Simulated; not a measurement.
**Tuning the hybrid under G0W0: LiPS3 (C2/m)**

Aim: G0W0 for LiPS3 (C2/m) as the exact-exchange fraction of the start is raised.

Method: G0W0 on a series of starts, plane waves, PAW.

## 1. Set-up

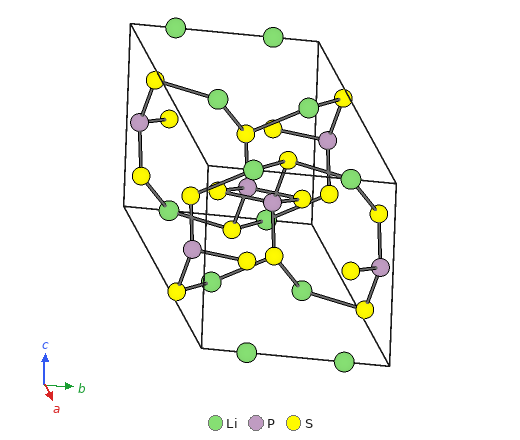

The starting structure, seen from a free direction (lithium green, phosphorus pink, sulfur yellow). This picture shows the conventional cell, with its axes. Bonds to atoms that aren't drawn are left out. Some periodic images of atoms are drawn too.

Geometry: measured cell, ions relaxed with PBE. The runs that relaxed it are not among those shown.

## 2. Start PBE

Now the one-shot GW correction: screening in the RPA, then the self-energy of the levels asked for. This step takes PAW set soft_1 files.

This step: G0W0 on PBE, plane waves, PAW; PAW set soft_1.

File input.yaml:

```yaml
crystal:
  lattice:
    - [5.5578, -3.5035, 0.0]
    - [5.5578, 3.5035, 0.0]
    - [-3.7957895619, 0.0, 5.3074392707]
  atoms:
    - { symbol: Li, position: [0.7591184309, 0.2408815691, 0.0] }
    - { symbol: Li, position: [0.2408815691, 0.7591184309, 0.0] }
    - { symbol: P, position: [0.1535229576, 0.1535229576, 0.5780140654] }
    - { symbol: P, position: [0.8464770424, 0.8464770424, 0.4219859346] }
    - { symbol: S, position: [0.2240344925, 0.7759655075, 0.5] }
    - { symbol: S, position: [0.7759655075, 0.2240344925, 0.5] }
    - { symbol: S, position: [0.197106774, 0.197106774, 0.3187113102] }
    - { symbol: S, position: [0.802893226, 0.802893226, 0.6812886898] }
    - { symbol: S, position: [0.3227742362, 0.3227742362, 0.940813349] }
    - { symbol: S, position: [0.6772257638, 0.6772257638, 0.059186651] }
kpoints:
  mp_grid: { grid: [2, 2, 2] }
hamiltonian:
  xc: pbe
  pseudopotentials: { kind: paw, paw: { folder: soft_1 } }
scf:
  occupations: { method: fixed }
gw:
  n_empty_bands: 862
  ecut_chi: 150.0
  qp_bands: [v3, c3]
  qp_kpoints: band_edges
  screening: { model: contour_deformation }
```

On the command line:

```sh
$ dft run input.yaml --threads 2 --pin off --max-ram 92160MiB --backend cuda --events-out ev --progress --plain --runs-dir out --devices 1 --max-vram 13GiB
```

Numbers of over 12 decimals in the logs are rounded to 6 here.

What it wrote:

```text
GPUs: using 1 of 1 available (devices: 1).
Engine: dft, x86_64-unknown-linux-gnu
Pseudopotentials: kind: paw
Pseudopotential: Li, paw, valence charge 3, recommended cutoff 420 eV (normal), soft_1/Li.paw
Pseudopotential: P, paw, valence charge 5, recommended cutoff 420 eV (normal), soft_1/P.paw
Pseudopotential: S, paw, valence charge 6, recommended cutoff 420 eV (normal), soft_1/S.paw
Functional definition: PBE
  parameter kappa = 0.804
  parameter beta = 0.066725
  exchange = pbe_x(kappa = kappa, mu = beta*pi^2/3)
  correlation = pbe_c(beta = beta)
device memory: the entry about to start is reckoned to put 1.9 GiB on a device that reports 56.4 GiB free (of which the cap on the GPU budget leaves the run 13.0 GiB)
GPU FFT provider: cuFFT
GPU libraries: cuBLAS 13.8.2, cuFFT 12.4.0, cuSOLVER 12.3.4
Crystal: 10 atoms, lattice volume = 206.690 Å³
Basis set: ecut = 420 eV, 3981 PW (Γ)
Bands: 36, of which v1, the nominal top of the filled ones, is band 26 counted from 1 (25 counted from 0)
Symmetry: 4 space group operations
Space group: C2/m (ITA 12), of the structure as read, at distance tolerance 5.9e-5 Å
k-points: 6 of 8
Non-local potential: Li, projectors of the file, l = 0: 3, l = 1: 2, l = 2: 1
Non-local potential: P, projectors of the file, l = 0: 2, l = 1: 2, l = 2: 1
Non-local potential: S, projectors of the file, l = 0: 2, l = 1: 2, l = 2: 1
PAW form: soft (Blöchl's): semilocal exchange-correlation on the pseudo side does not see the compensation charge
PAW one-centre angular grid: Li, 110 points (default); XC on 96 Gauss nodes
PAW one-centre angular grid: P, 110 points (default); XC on 64 Gauss nodes
PAW one-centre angular grid: S, 110 points (default); XC on 64 Gauss nodes
Initial density: superposition of atomic densities (chi_scale 0.1, normalization cell, long waves kept (reshape's long-wave potential 0.03 eV rms))
Initial wavefunctions: pseudopotential atomic-orbital guess
GPU buffer pool allocated for 91125 grid points (all kernels)
GPU transforms: local potential and band sums: pruned to the plane-wave sphere, on 45×45×45
Functional: x = pbe(κ = 0.804, μ = 0.219515), c = pbe(β = 0.066725)
SCF iter   1: F=—  HF=-7340.619630 eV  |F-HF|=—  |Δ(HF+E_count)|=         —  Δρ=4.46e-2  dr2=6.24e0  ethr=3.10e-3  ⟨swp⟩=5.2  Hψ=1047  notcnv=0  defer=42
preconditioner: auto → Resta (q_TF=auto, 2.168 Å⁻¹)  ε∞=4.0  [insulator: Δε(μ)=2.622 eV  Ē_g=10.392 eV  n_scr=34 (ndim 8)  ℏωp=17.9 eV  f_vac=0.000  ε∞_Penn≈4.0]
SCF iter   2: F=—  HF=-7339.077976 eV  |F-HF|=—  |Δ(HF+E_count)|=    1.54e0  Δρ=2.23e-2  dr2=1.25e0  ethr=3.10e-3  ⟨swp⟩=3.0  Hψ=417  notcnv=0  defer=38
SCF iter   3: F=—  HF=-7338.759098 eV  |F-HF|=—  |Δ(HF+E_count)|=   3.19e-1  Δρ=5.22e-3  dr2=8.02e-2  ethr=2.40e-3  ⟨swp⟩=3.7  Hψ=351  notcnv=0  defer=46
SCF iter   4: F=—  HF=-7338.753451 eV  |F-HF|=—  |Δ(HF+E_count)|=   5.65e-3  Δρ=1.34e-3  dr2=6.33e-3  ethr=1.54e-4  ⟨swp⟩=3.0  Hψ=384  notcnv=0  defer=43
SCF iter   5: F=—  HF=-7338.756365 eV  |F-HF|=—  |Δ(HF+E_count)|=   2.91e-3  Δρ=4.50e-4  dr2=4.17e-4  ethr=1.22e-5  ⟨swp⟩=2.7  Hψ=365  notcnv=0  defer=48
SCF iter   6: F=—  HF=-7338.756894 eV  |F-HF|=—  |Δ(HF+E_count)|=   5.30e-4  Δρ=1.20e-4  dr2=4.47e-5  ethr=8.02e-7  ⟨swp⟩=2.0  Hψ=352  notcnv=0  defer=48
SCF iter   7: F=—  HF=-7338.756910 eV  |F-HF|=—  |Δ(HF+E_count)|=   1.55e-5  Δρ=3.20e-5  dr2=2.78e-6  ethr=8.59e-8  ⟨swp⟩=2.0  Hψ=329  notcnv=0  defer=41
SCF iter   8: F=—  HF=-7338.756914 eV  |F-HF|=—  |Δ(HF+E_count)|=   4.31e-6  Δρ=8.04e-6  dr2=2.23e-7  ethr=5.35e-9  ⟨swp⟩=2.0  Hψ=336  notcnv=0  defer=41
SCF iter   9: F=-7338.756914 eV  HF=-7338.756914 eV  |F-HF|=7.02e-9  |Δ(HF+E_count)|=   1.82e-7  Δρ=1.93e-6  dr2=1.12e-8  ethr=1.92e-10  ⟨swp⟩=16.7  Hψ=1257  notcnv=0
SCF 1 converged in 9 iterations: F = -7338.756914 eV  dr2 = 1.12e-8
[...]
device memory: the entry about to start is reckoned to put 2.5 GiB on a device that reports 59.2 GiB free (of which the cap on the GPU budget leaves the run 13.0 GiB)
NSCF: frozen V_eff on 6 k-points
[...]
device memory: the entry about to start is reckoned to put 5.0 GiB on a device that reports 59.3 GiB free (of which the cap on the GPU budget leaves the run 13.0 GiB)
NSCF: frozen V_eff on 6 k-points
G₀W₀ screening: q 1/6
[... further progress lines ...]
device memory: the entry about to start is reckoned to put 0.8 GiB on a device that reports 52.7 GiB free (of which the cap on the GPU budget leaves the run 13.0 GiB)
NSCF: frozen V_eff on 1 k-points
device memory: the entry about to start is reckoned to put 0.8 GiB on a device that reports 52.7 GiB free (of which the cap on the GPU budget leaves the run 13.0 GiB)
NSCF: frozen V_eff on 1 k-points
device memory: the entry about to start is reckoned to put 0.8 GiB on a device that reports 52.7 GiB free (of which the cap on the GPU budget leaves the run 13.0 GiB)
NSCF: frozen V_eff on 1 k-points
SCF converged after 9 iterations
Free energy (F): -7338.756914 eV
Harris-Foulkes:  -7338.756914 eV  (|F-HF|=7.02e-9)
Internal energy: -7338.756914 eV  (E = F + TS)
E sigma→0 (E₀):  -7338.756914 eV
Fermi energy:    3.829026 eV
--- Per-component energies (eV) ---
  E_band       = -259.818621
  E_kinetic    = 810.510146
  E_local      = -1404.466832  (includes V_loc(G=0)·N_el)
  E_nonlocal   = 230.144024
  E_hartree    = 427.492773
  E_xc         = -698.474842
  E_vxc        = -642.851954  (∫ρ·V_xc dr)
  E_paw        = -4815.158393  (= ΣΔE_a)
  E_vpaw       = -108.139070  (= ΣTr[D̂ρ^β])
  E_aug_tail   = 0.000510  (compensation charges beyond the density's cutoff)
  E_ewald      = -1888.804300
  E_smearing   = -0.000000  (= −TS)
  E_closure    = 0.000000  (closes the sum)
  Σ components = -7338.756914   (vs F -7338.756914, Δ=0.00e0)
--- Band table (eV; the first three rows and the last of 6) ---
  k-point 0: bands = [... 22 lower, 3.0333, 3.3005, 3.3950, 3.8290, 5.9411, 6.4922, 6.7897, 7.6491, ... 6 higher]
  k-point 1: bands = [... 22 lower, 3.0962, 3.1006, 3.1282, 3.1358, 5.5516, 6.4368, 6.5952, 7.7750, ... 6 higher]
  k-point 2: bands = [... 22 lower, 2.7932, 3.0971, 3.2192, 3.3284, 5.7719, 6.7121, 6.9472, 7.6095, ... 6 higher]
  k-point 5: bands = [... 22 lower, 3.0947, 3.1070, 3.1576, 3.3236, 6.2691, 6.5589, 7.3020, 7.6369, ... 6 higher]
--- G₀W₀: contour deformation, 7 samples at zero and on the imaginary axis and 1 off it, 8 q-points, 862 empty bands' worth ---
  eigenvalues of the whole cell's RPA ε∞ on this k-mesh (on a slab, of 1 + 4πα/V) = 4.5880, 4.8837, 6.3172; static W/v taken at q = 0 is 0.191463
  gw.qp_kpoints: band_edges: 6 of 6 stored k-points solved, in 1 pass; an edge of the gap read off the rows below is read off those points alone
    ik  band        ε_KS         Σx   Σc(E_QP)       V_xc       Z   E_QP_lin       E_QP  E_QP is
     0    24      3.3005   -18.1144     1.9477   -15.3003  0.7420     2.4175     2.4341  root
     0    25      3.3950   -17.7771     1.9425   -14.9670  0.7413     2.5100     2.5273  root
     0    26      3.8290   -18.4675     2.1168   -15.4405  0.7426     2.9010     2.9188  root
     0    27      5.9411   -10.1780    -4.0940   -14.7616  0.7494     6.4357     6.4307  root
     0    28      6.4922    -9.1113    -4.0374   -13.6042  0.7615     6.9514     6.9477  root
     0    29      6.7897   -10.2231    -4.4860   -15.3137  0.7583     7.4017     7.3942  root
     1    24      3.1006   -17.8708     2.3380   -14.5900  0.7337     2.1317     2.1578  root
     1    25      3.1282   -17.8922     2.0971   -14.9008  0.7390     2.2146     2.2339  root
     1    26      3.1358   -17.8866     2.2804   -14.6833  0.7364     2.1902     2.2128  root
     1    27      5.5516    -9.5100    -4.1571   -14.1845  0.7555     6.0740     6.0690  root
     1    28      6.4368    -7.8213    -4.1103   -12.3898  0.7725     6.8986     6.8950  root
     1    29      6.5952    -8.8227    -4.1159   -13.4051  0.7600     7.0657     7.0616  root
     2    24      3.0971   -17.8110     2.3233   -14.5465  0.7352     2.1311     2.1559  root
     2    25      3.2192   -17.8386     2.2128   -14.6884  0.7378     2.2590     2.2818  root
[...]
5    25      3.1576   -17.8519     2.2092   -14.7191  0.7371     2.2126     2.2340  root
     5    26      3.3236   -18.2382     2.2465   -15.0661  0.7391     2.3776     2.3980  root
     5    27      6.2691    -9.8887    -4.2617   -14.6897  0.7475     6.8151     6.8084  root
     5    28      6.5589    -8.8228    -4.1526   -13.4805  0.7666     7.0686     7.0640  root
     5    29      7.3020    -9.2298    -4.3264   -14.0684  0.7504     7.8200     7.8142  root
```

The job ended after 25 s (1 × NVIDIA H100 80GB HBM3 (shared by 6 runs) with 2 threads of AMD EPYC 7R13 (Zen 3), shared host; peak memory 2.1 GiB).

The column dr2 measures how far the density is from self-consistency, as an energy; F and HF (Harris–Foulkes) agree once it is small.

Numbers from this step:

* bands summed: 888
* RPA ε∞ on this mesh (eigenvalues): 4.588, 4.884, 6.317
* plane waves in the screening matrix: 873
* q-points in the mesh: 8
* G0W0 gap on the mesh: 3.150 eV
* k of the valence top: 0, 0, 0
* k of the conduction bottom: 0, 0, -0.5
* starting gap on the mesh: 1.723 eV
* Z at the valence top: 0.7426
* Z at the conduction bottom: 0.7555
* least direct G0W0 gap on the computed points: 3.512 eV

The gap on the mesh goes from 1.72 eV to 3.15 eV, a correction of +1.43 eV. Between the two edge states, bare exchange in place of the xc potential would open the gap by 7.70 eV, and correlation takes back 6.27 eV.

## 3. Start PBE with 5 % screened exact exchange

The share of exact exchange in the start is moved, to follow start and result together. These starts are built on PBE, whatever the semilocal base run was.

This step: G0W0 on PBE with a share 0.05 of screened exact exchange (omega 0.2078 1/A), plane waves, PAW; PAW set soft_1.

input.yaml, as its differences from that of step 2:

```diff
@@ -19,3 +19,6 @@
 hamiltonian:
-  xc: pbe
+  xc:
+    exchange: pbe
+    correlation: pbe
+    exx: { coeff: 0.05, omega: 0.2078 }
   pseudopotentials: { kind: paw, paw: { folder: soft_1 } }
```

What it wrote:

```text
GPUs: using 1 of 1 available (devices: 1).
[...]
davidson cushion auto → on  (no smearing: the cushion is to keep the highest requested band from converging to the state above it; pin scf.eigensolver.cushion to override)
[...]
GPU FFT provider: cuFFT
GPU libraries: cuBLAS 13.8.2, cuFFT 12.4.0, cuSOLVER 12.3.4
Crystal: 10 atoms, lattice volume = 206.690 Å³
Basis set: ecut = 420 eV, 3981 PW (Γ)
Bands: 36, of which v1, the nominal top of the filled ones, is band 26 counted from 1 (25 counted from 0)
Symmetry: 4 space group operations
[...]
k-points: 6 of 8
[...]
GPU buffer pool allocated for 91125 grid points (all kernels)
[...]
SCF iter   1: F=—  HF=-7340.496133 eV  |F-HF|=—  |Δ(HF+E_count)|=         —  Δρ=4.45e-2  dr2=6.16e0  ethr=1.00e-1  ⟨swp⟩=5.8  Hψ=771  notcnv=0
[...]
0    24      3.1713   -18.1314     1.8973   -15.4220  0.7505     2.3465     2.3593  root
     0    25      3.2729   -17.8262     1.9078   -15.0983  0.7501     2.4394     2.4529  root
     0    26      3.6944   -18.4725     2.0617   -15.5606  0.7510     2.8306     2.8442  root
     0    27      6.0099   -10.0626    -4.0732   -14.6073  0.7585     6.4855     6.4814  root
     0    28      6.5590    -9.0384    -4.0046   -13.4758  0.7698     6.9948     6.9918  root
     0    29      6.8906   -10.1640    -4.4318   -15.1577  0.7666     7.4582     7.4526  root
     1    24      2.9576   -17.8805     2.2682   -14.7296  0.7430     2.0562     2.0749  root
     1    25      2.9934   -17.9057     2.0381   -15.0310  0.7478     2.1421     2.1569  root
[...]
5    26      3.1780   -18.2401     2.1793   -15.1990  0.7478     2.3008     2.3163  root
     5    27      6.3498    -9.8071    -4.2168   -14.5345  0.7568     6.8656     6.8604  root
     5    28      6.6433    -8.7265    -4.1028   -13.3004  0.7748     7.1180     7.1145  root
     5    29      7.3854    -9.1681    -4.2760   -13.9256  0.7599     7.8716     7.8669  root
[key lines of the parts left out:]
Free energy (F): -7339.611761 eV
Fermi energy:    3.694365 eV
```

It took 68 s on 1 × NVIDIA H100 80GB HBM3 (shared by 6 runs) with 2 threads; peak memory 2.2 GiB; 91 s of CPU time.

Numbers from this step:

```
bands summed                                 : 888
RPA ε∞ on this mesh (eigenvalues)            : 4.351, 4.665, 5.913
plane waves in the screening matrix          : 873
q-points in the mesh                         : 8
G0W0 gap on the mesh                         : 3.269 eV
k of the valence top                         : 0, 0, 0
k of the conduction bottom                   : 0, 0, -0.5
starting gap on the mesh                     : 1.928 eV
Z at the valence top                         : 0.7510
Z at the conduction bottom                   : 0.7640
least direct G0W0 gap on the computed points : 3.637 eV
```

Against the run with 2×2×2 mesh, 862 empty bands, screening to 150 eV, PAW set soft_1 files on PBE, the gap moves by +0.12 eV, while the start moved by +0.21 eV.

## 4. Start PBE with 15 % screened exact exchange

This step: G0W0 on PBE with a share 0.15 of screened exact exchange (omega 0.2078 1/A), plane waves, PAW; PAW set soft_1.

input.yaml, as its differences from that of step 3:

```diff
@@ -22,3 +22,3 @@
     correlation: pbe
-    exx: { coeff: 0.05, omega: 0.2078 }
+    exx: { coeff: 0.15, omega: 0.2078 }
   pseudopotentials: { kind: paw, paw: { folder: soft_1 } }
```

What it wrote:

```text
GPUs: using 1 of 1 available (devices: 1).
[...]
GPU FFT provider: cuFFT
GPU libraries: cuBLAS 13.8.2, cuFFT 12.4.0, cuSOLVER 12.3.4
Crystal: 10 atoms, lattice volume = 206.690 Å³
Basis set: ecut = 420 eV, 3981 PW (Γ)
Bands: 36, of which v1, the nominal top of the filled ones, is band 26 counted from 1 (25 counted from 0)
Symmetry: 4 space group operations
[...]
k-points: 6 of 8
[...]
1    24      2.6720   -17.8056     2.1171   -14.9419  0.7604     1.9153     1.9256  root
     1    25      2.7035   -17.9631     2.1002   -15.1376  0.7620     1.9689     1.9783  root
[...]
5    26      2.8837   -18.2392     2.0531   -15.4676  0.7638     2.1567     2.1651  root
     5    27      6.5176    -9.6495    -4.1283   -14.2192  0.7734     6.9620     6.9590  root
     5    28      6.8150    -8.5364    -4.0054   -12.9379  0.7898     7.2131     7.2110  root
     5    29      7.5563    -9.0465    -4.1798   -13.6366  0.7763     7.9694     7.9666  root
[key lines of the parts left out:]
Free energy (F): -7341.365358 eV
Fermi energy:    3.419552 eV
```

Elapsed: 75 s, on 1 × NVIDIA H100 80GB HBM3 (shared by 6 runs) with 2 threads; peak memory 2.1 GiB; 93 s of CPU time.

Numbers from this step:

| Item | Value |
| --- | --- |
| bands summed | 888 |
| RPA ε∞ on this mesh (eigenvalues) | 3.970, 4.294, 5.264 |
| plane waves in the screening matrix | 873 |
| G0W0 gap on the mesh | 3.493 eV |
| k of the valence top | 0, 0, 0 |
| k of the conduction bottom | 0, 0, -0.5 |
| starting gap on the mesh | 2.351 eV |
| least direct G0W0 gap on the computed points | 3.871 eV |

Against the run with 2×2×2 mesh, 862 empty bands, screening to 150 eV, PAW set soft_1 files on PBE with 5 % screened exact exchange, the gap moves by +0.22 eV, while the start moved by +0.42 eV.

## 5. Start PBE with 35 % screened exact exchange

This step: G0W0 on PBE with a share 0.35 of screened exact exchange (omega 0.2078 1/A), plane waves, PAW; PAW set soft_1.

input.yaml, as its differences from that of step 4:

```diff
@@ -22,3 +22,3 @@
     correlation: pbe
-    exx: { coeff: 0.15, omega: 0.2078 }
+    exx: { coeff: 0.35, omega: 0.2078 }
   pseudopotentials: { kind: paw, paw: { folder: soft_1 } }
```

What it wrote:

```text
GPUs: using 1 of 1 available (devices: 1).
[...]
GPU FFT provider: cuFFT
GPU libraries: cuBLAS 13.8.2, cuFFT 12.4.0, cuSOLVER 12.3.4
Crystal: 10 atoms, lattice volume = 206.690 Å³
Basis set: ecut = 420 eV, 3981 PW (Γ)
Bands: 36, of which v1, the nominal top of the filled ones, is band 26 counted from 1 (25 counted from 0)
Symmetry: 4 space group operations
[...]
k-points: 6 of 8
[...]
1    24      2.0834   -17.8549     1.9041   -15.5426  0.7883     1.6733     1.6753  root
     1    25      2.1037   -18.0473     1.8948   -15.7627  0.7896     1.7121     1.7139  root
[...]
5    26      2.2859   -18.2213     1.8287   -16.0091  0.7907     1.9007     1.9023  root
     5    27      6.8736    -9.3518    -3.9563   -13.5746  0.8009     7.1408     7.1401  root
     5    28      7.1676    -8.1647    -3.8199   -12.2085  0.8149     7.3921     7.3916  root
     5    29      7.9130    -8.8103    -4.0019   -13.0478  0.8031     8.1492     8.1486  root
[key lines of the parts left out:]
Free energy (F): -7345.037471 eV
Fermi energy:    2.850155 eV
```

Wall time 83 s (1 × NVIDIA H100 80GB HBM3 (shared by 6 runs) with 2 threads); peak memory 2.2 GiB.

Numbers from this step:

```
bands summed                                 : 888
RPA ε∞ on this mesh (eigenvalues)            : 3.437, 3.742, 4.369
plane waves in the screening matrix          : 873
G0W0 gap on the mesh                         : 3.902 eV
k of the valence top                         : 0, 0, 0
k of the conduction bottom                   : 0, 0, -0.5
starting gap on the mesh                     : 3.245 eV
least direct G0W0 gap on the computed points : 4.286 eV
```

Against the run with 2×2×2 mesh, 862 empty bands, screening to 150 eV, PAW set soft_1 files on PBE with 15 % screened exact exchange, the gap moves by +0.41 eV, while the start moved by +0.89 eV.

(Part 1 of 2 ends here.)

[Paths, hosts, dates, memory and timing lines, banners, echoed tables and standing remarks are left out of the program output.]

[Logs are printed without paths, hosts, clocks, repeated set-up lines and the standing remarks that a program may print on its own settings, such as how far it seeks lower states.]

[Runs of the session that timed out or met a known fault of the program may be left out.]

[Cells called generated may have been cut or substituted from an entry of the Crystallography Open Database or the Materials Project.]

[Hosts, paths, dates, database ids (printed as entryN), source tags and the programs' standing remarks are cut or masked in the printed files.]
